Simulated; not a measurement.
**Single-point calculation, with input and output: C₂H₆NO (charge +1)**

C₂H₆NO, charge +1, computed with RKS B3LYP-D4/def2-TZVPP.

The geometry comes from this level: PBE0-D4/def2-TZVP.

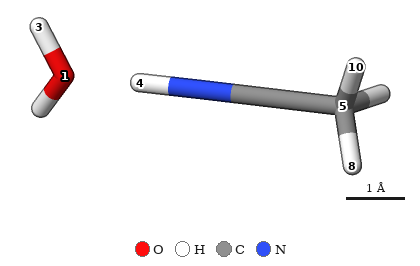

The structure as given in the input (stick view, seen at a tilt; atoms are numbered from 1 in the order of the input). Bond lengths as drawn: C–C 1.43 Å, C–H 1.09 Å, C–N 1.14 Å, H–N 1.14 Å and H–O 0.96 Å.

Input file:
```yaml
crystal:
  periodic: [false, false, false]
  atoms:
    - {symbol: O, position_ang: [-0.601818, 1.420598, -2.302291]}
    - {symbol: H, position_ang: [-1.509060, 1.629939, -2.550311]}
    - {symbol: H, position_ang: [-0.070663, 1.343626, -3.102522]}
    - {symbol: H, position_ang: [-0.321522, 0.705829, -1.201883]}
    - {symbol: C, position_ang: [0.529324, -1.083898, 1.939394]}
    - {symbol: C, position_ang: [0.198899, -0.397111, 0.724081]}
    - {symbol: N, position_ang: [-0.063490, 0.148725, -0.241448]}
    - {symbol: H, position_ang: [0.102360, -0.541836, 2.786729]}
    - {symbol: H, position_ang: [0.119657, -2.096197, 1.905310]}
    - {symbol: H, position_ang: [1.616211, -1.129675, 2.042940]}
basis:
  gaussian: {orbitals: def2-TZVPP}
total_charge: 1
hamiltonian: {xc: {name: B3LYP}, dispersion: d4}
```

Machine: 4 threads of Arm Neoverse V1, 23 GiB of memory available, shared host.

Launch command:
```bash
dft run in.yaml --threads 4 --pin off --events-out ev --progress --plain --max-ram 9574MiB
```

What the program printed:
```
Functional definition: B3LYP
  name "B3LYP"
  cite "Stephens, Devlin, Chabalowski & Frisch, J. Phys. Chem. 98, 11623 (1994) doi:10.1021/j100096a001"
  cite "Becke, Phys. Rev. A 38, 3098 (1988) doi:10.1103/PhysRevA.38.3098"
  cite "Lee, Yang & Parr, Phys. Rev. B 37, 785 (1988) doi:10.1103/PhysRevB.37.785"
  cite "Vosko, Wilk & Nusair, Can. J. Phys. 58, 1200 (1980) doi:10.1139/p80-159"
  parameter a0 = 0.2
  parameter ax = 0.72
  parameter ac = 0.81
  exchange = (1 - a0 - ax)*slater_x + ax*b88_x + a0*exact_x
  correlation = (1 - ac)*vwn_rpa_c + ac*lyp_c
1020 factors; their error is unknown
mean field evaluation 1: about -5687.6473 eV, gradient 9.9e1 eV
mean field evaluation 2: about -5673.0133 eV, gradient 1.3e2 eV
mean field evaluation 4: about -5704.0417 eV, gradient 1.1e1 eV
mean field evaluation 8: about -5704.2811 eV, gradient 1.2e-1 eV
mean field evaluation 16: about -5704.2830 eV, gradient 2.4e-5 eV
mean field -5704.28304862 eV, -209.6285355350 hartree, gradient 2.4e-5 eV, S^2 0.000000; 0 other end points of the search recorded, 0 dependent functions left out
reference -5704.28328592 eV, -209.6285442556 hartree; 16, 16 occupied and 192, 192 virtual orbitals, 1020 factors
Total energy: -5704.42881294 eV, -209.6338922750 hartree
```

Key numbers:

- outcome: converged
- total energy: −5704.4288 eV
- mean-field energy: −5704.2833 eV
- dispersion energy: −0.1455 eV
- SCF solution under orbital rotations: stable
- wall time: 1.4 s (CPU time 5.2 s)
- peak memory: 0.37 GiB
